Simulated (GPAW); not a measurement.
# The band structure of BP

BP, cubic, space group F4̄3m (No. 216); a = 4.538 Å. The bands below were calculated in GPAW with the PBE functional (a plane-wave cutoff of 600 eV). Dots are the computed points. Zero is the top of the valence band.

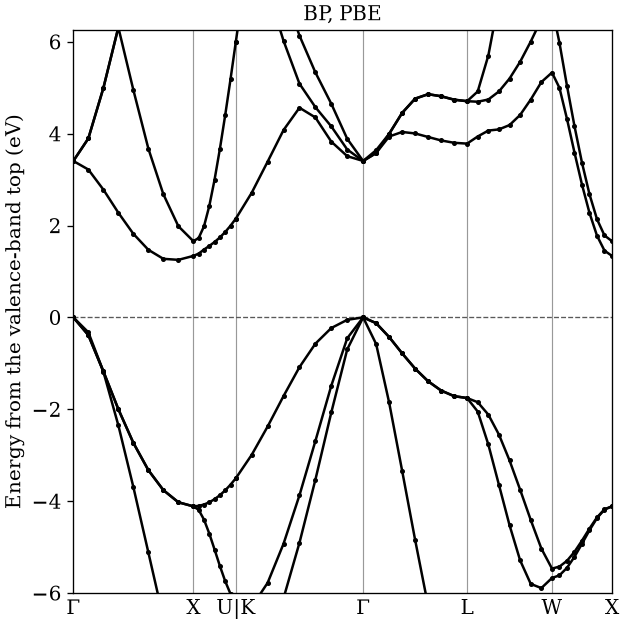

On the lines shown, the highest filled state is at Γ, the lowest empty one between X and Γ (about 12 % of the way from X). The gap between them is 1.25 eV and indirect; the smallest vertical gap is 3.41 eV, at Γ. Gaps from PBE tend to fall short of measured ones, often by a third or more.

| point | highest filled (eV) | lowest empty (eV) | difference (eV) |
| --- | --- | --- | --- |
| Γ | 0.00 | 3.41 | 3.41 |
| X | −4.11 | 1.34 | 5.45 |
| U | −3.50 | 2.15 | 5.65 |
| K | −3.50 | 2.15 | 5.65 |
| L | −1.76 | 3.78 | 5.54 |
| W | −5.47 | 5.33 | 10.80 |

Wall times in the study that this comes from, which may hold more runs than are used here (GPAW, PBE, BP, 2 atoms, cutoff 600 eV), all on 8 MPI ranks of Arm Neoverse V2, shared host:

| run | k-mesh | wall time |
| --- | --- | --- |
| SCF | 8×8×8 | 2.6 s |
| bands | – | 2.6 s |

Each time is that of one step. Some steps read the files of earlier runs, which need not all be listed here.
